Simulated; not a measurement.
## Single-point calculation, with input and output: WP$_{2}$

The run: single-point calculation of WP$_{2}$ (C2/m, 6 atoms in the cell). Method and program: DFT, PBE, plane waves, PAW, Ueff = 1 eV on W d, no spin polarisation.

The structure derives from an entry of the Crystallography Open Database. Figures and captions count atoms from 1; the log counts them from 0 in places.

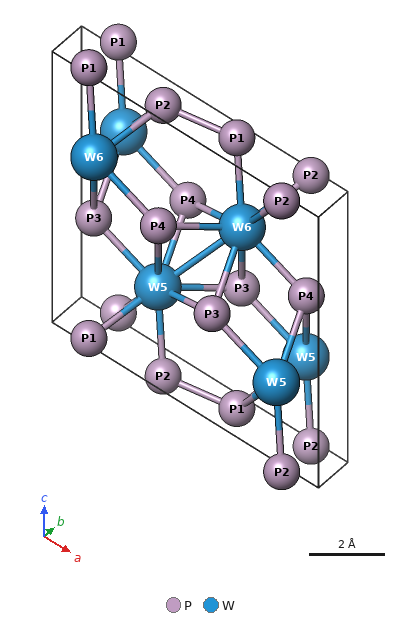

Fig. 1: The structure as given in the input (ball-and-stick view of the cell 2 times as large as that of the calculation, set on its symmetry axes, seen slightly off an axis; atoms are numbered from 1 in the order of the input). An atom can appear more than once, as a periodic image.

The input
```yaml
crystal:
  lattice:
    - [4.243246873717, -1.582614287053, 0.0008547089354377]
    - [4.243246873717, 1.582614287053, 0.0008547089354377]
    - [-3.654213709956, 0.0, 6.521913246042]
  atoms:
    - { symbol: P, position: [0.1382237038302, 0.1382237038302, 0.02474452026366] }
    - { symbol: P, position: [0.8617762961698, 0.8617762961698, 0.9752554797363] }
    - { symbol: P, position: [0.6009423952751, 0.6009423952751, 0.3994046268876] }
    - { symbol: P, position: [0.3990576047249, 0.3990576047249, 0.6005953731124] }
    - { symbol: W, position: [0.8420631610106, 0.8420631610106, 0.2934135970454] }
    - { symbol: W, position: [0.1579368389894, 0.1579368389894, 0.7065864029546] }
basis:
  ecutwfc: 420
  ecutrho_ratio: 4
kpoints:
  mp_grid: { grid: [8, 8, 4] }
hamiltonian:
  xc: pbe
  hubbard: { sites: [{ species: W, l: d, u_eff: 1.0 }], double_counting: fll }
scf:
  occupations: { method: gaussian, width: 0.05 }
output:
  forces: true
  stress: true
```

Run on 4 threads of Arm Neoverse V1, 24 GiB of memory available, shared host.

Launched with:
```bash
dft run input.yaml --threads 4 --pin off --max-ram 8192MiB --backend cpu --events-out ev --progress --plain --runs-dir out
```

Log
```
P: projections on atomic orbitals take those of the free atom [Ne] 3s2 3p3, of charge +0.00 (hamiltonian.pseudopotentials.projection_atoms); the dataset's partial waves leave at most 1.0e-7 of an orbital's norm unspanned inside its sphere
W: projections on atomic orbitals take those of the free atom [Kr 4d10 4f14] 5s2 5p6 5d4 6s2, of charge +0.00 (hamiltonian.pseudopotentials.projection_atoms); the dataset's partial waves leave at most 6.5e-5 of an orbital's norm unspanned inside its sphere
Engine: dft, aarch64-unknown-linux-gnu
Pseudopotentials: kind: paw
Pseudopotential: P, paw, valence charge 5, recommended cutoff 420 eV (normal), P.paw
Pseudopotential: W, paw, valence charge 14, recommended cutoff 420 eV (normal), W.paw
Functional definition: PBE
  parameter kappa = 0.804
  parameter beta = 0.06672455060314922
  exchange = pbe_x(kappa = kappa, mu = beta*pi^2/3)
  correlation = pbe_c(beta = beta)
Crystal: 6 atoms, lattice volume = 87.605 Å³
Basis set: ecut = 420 eV, 1733 PW (Γ), exchange–correlation on 64×64×100 points (8 copies of the dense FFT grid, shifted against one another)
Bands: 30, of which v1, the nominal top of the filled ones, is band 24 counted from 1 (23 counted from 0)
Symmetry: 4 space group operations
Space group: C2/m (ITA 12), of the structure as read, at distance tolerance 4.4e-5 Å
k-points: 78 of 256
Non-local potential: P, projectors of the file, l = 0: 2, l = 1: 2, l = 2: 2
Non-local potential: W, projectors of the file, l = 0: 3, l = 1: 2, l = 2: 2, l = 3: 1
PAW form: soft (Blöchl's): semilocal exchange-correlation on the pseudo side does not see the compensation charge
PAW one-centre angular grid: P, 110 points (default); XC on 64 Gauss nodes
PAW one-centre angular grid: W, 590 points (default); XC on 64 Gauss nodes
Initial density: superposition of atomic densities (chi_scale 0.1, normalization cell, long waves of neutral atoms under a Hubbard term (reshape's long-wave potential 0.01 eV rms, cloud 2.69 Å wide))
Initial wavefunctions: pseudopotential atomic-orbital guess
Functional: x = pbe(κ = 0.804, μ = 0.2195149727645171), c = pbe(β = 0.06672455060314922)
SCF iter   1: F=—  HF=-23792.471037 eV  |F-HF|=—  |Δ(HF+E_count)|=         —  Δρ=5.02e-2  dr2=1.79e0  ethr=3.10e-3  ⟨swp⟩=6.5  Hψ=11582  notcnv=0  defer=1
preconditioner: auto → Kerker (q_TF=auto, 2.468 Å⁻¹)  [metal: Δε(μ)=0.033 eV  Ē_g=8.177 eV  σ=0.050 eV  W_gap=0.35  n_scr=20 (ndim 8)  ℏωp=22.4 eV  f_vac=0.000  D(μ)=1.48/eV (n_scr^D=6)]
SCF iter   2: F=—  HF=-23792.263449 eV  |F-HF|=—  |Δ(HF+E_count)|=   2.08e-1  Δρ=2.83e-2  dr2=5.83e-1  ethr=3.10e-3  ⟨swp⟩=2.3  Hψ=3535  notcnv=0  defer=113
SCF iter   3: F=—  HF=-23792.216395 eV  |F-HF|=—  |Δ(HF+E_count)|=   4.71e-2  Δρ=8.77e-3  dr2=7.76e-2  ethr=1.21e-3  ⟨swp⟩=2.8  Hψ=3456  notcnv=0  defer=113
SCF iter   4: F=—  HF=-23792.201373 eV  |F-HF|=—  |Δ(HF+E_count)|=   1.50e-2  Δρ=1.96e-3  dr2=5.03e-3  ethr=1.62e-4  ⟨swp⟩=2.6  Hψ=3582  notcnv=0  defer=113
SCF iter   5: F=—  HF=-23792.201587 eV  |F-HF|=—  |Δ(HF+E_count)|=   2.14e-4  Δρ=5.06e-4  dr2=4.46e-4  ethr=1.05e-5  ⟨swp⟩=2.3  Hψ=3383  notcnv=0  defer=113
SCF iter   6: F=—  HF=-23792.201593 eV  |F-HF|=—  |Δ(HF+E_count)|=   6.57e-6  Δρ=7.69e-5  dr2=6.71e-6  ethr=9.30e-7  ⟨swp⟩=2.0  Hψ=3136  notcnv=0  defer=113
SCF iter   7: F=—  HF=-23792.201590 eV  |F-HF|=—  |Δ(HF+E_count)|=   2.95e-6  Δρ=2.32e-5  dr2=7.54e-7  ethr=1.40e-8  ⟨swp⟩=2.0  Hψ=3498  notcnv=0  defer=113
SCF iter   8: F=-23792.201590 eV  HF=-23792.201590 eV  |F-HF|=6.49e-9  |Δ(HF+E_count)|=   7.87e-8  Δρ=5.70e-6  dr2=3.98e-8  ethr=2.08e-10  ⟨swp⟩=5.0  Hψ=8243  notcnv=0
SCF 1 converged in 8 iterations: F = -23792.201590 eV  dr2 = 3.98e-8
  greatest PAW one-centre occupation: 1.000 electrons in one spin orbital (limit 2), on the W atom at site 5 (counted from 0), in its partial waves of l = 0
```

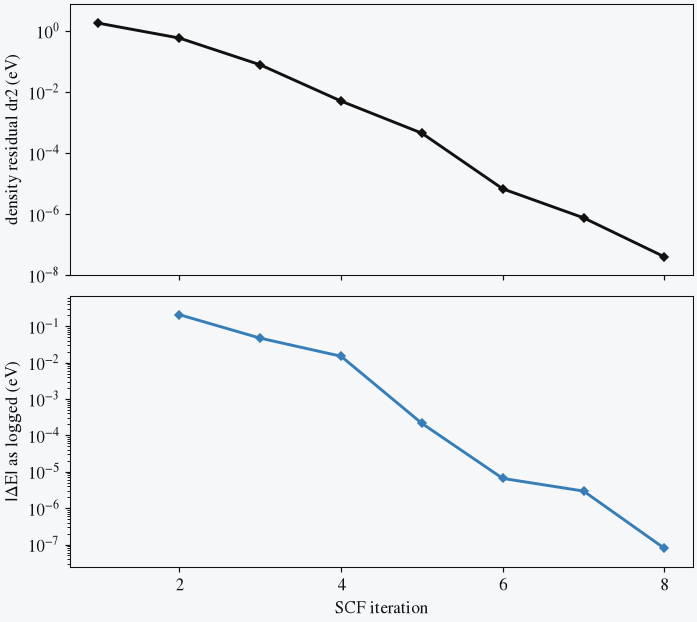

Fig. 2: Convergence of the self-consistent field: density residual dr2 and size of the energy change against the SCF iteration. The residual falls at every step.

```
SCF converged after 8 iterations
Free energy (F): -23792.201590 eV
Harris-Foulkes:  -23792.201590 eV  (|F-HF|=6.49e-9)
Internal energy: -23792.199666 eV  (E = F + TS)
E sigma→0 (E₀):  -23792.200628 eV
Entropy (-TS):   -0.001925 eV (-0.321 meV/atom)
Fermi energy:    15.756919 eV
--- Per-component energies (eV) ---
  E_band       = -192.229162
  E_kinetic    = 1197.653433
  E_local      = -2138.958188  (includes V_loc(G=0)·N_el)
  E_nonlocal   = 134.241916
  E_hartree    = 813.199211
  E_xc         = -786.683740
  E_vxc        = -730.048772  (∫ρ·V_xc dr)
  E_hubbard    = 2.479569  (on-site DFT+U / exact-exchange correction)
  E_vhub       = -0.287055  (the Hubbard potential's part of the band-sum identity)
  E_paw        = -19402.882772  (= ΣΔE_a)
  E_vpaw       = -281.226338  (= ΣTr[D̂ρ^β])
  E_aug_tail   = -0.000102  (compensation charges beyond the density's cutoff)
  E_ewald      = -3611.248992
  E_smearing   = -0.001925  (= −TS)
  E_closure    = 0.000000  (closes the sum)
  Σ components = -23792.201590   (vs F -23792.201590, Δ=0.00e0)
--- Forces (eV/Å), atoms counted from 1 ---
  atom   1  P     -0.01264496    -0.00000000     0.00007189
  atom   2  P      0.01264496     0.00000000    -0.00007189
  atom   3  P     -0.01321589    -0.00000000     0.01686768
  atom   4  P      0.01321589     0.00000000    -0.01686768
  atom   5  W     -0.01395027    -0.00000000    -0.01221602
  atom   6  W      0.01395027     0.00000000     0.01221602
  max |Σ_I F_I| component: 3.47e-18 eV/Å
--- Stress (GPa, compression-positive) ---
        3.093664      -0.000000      -0.054259
       -0.000000       3.217900       0.000000
       -0.054259       0.000000       3.137695
  P = ⅓ Tr σ = 3.1498 GPa (31.498 kbar)
Occupation matrices written to [file]
```

Summary

| quantity | value |
| --- | --- |
| outcome | converged |
| space group (tolerance 0.01 Å) | C2/m (12) |
| electrons treated | 48 |
| free energy | −23792.2016 eV |
| Fermi energy | 15.757 eV |
| pressure | 3.15 GPa |
| largest force (length of the vector) | 0.021 eV/Å |
| wall time | 4.1 s (CPU time 16 s) |
| peak memory | 0.63 GiB |

Settings chosen away from the usual ones: hamiltonian.hubbard = {"sites": [{"species": "W", "l": "d", "u_eff": 1.0}], "double_counting": "fll"}. Spin–orbit coupling is left out, which matters for W.
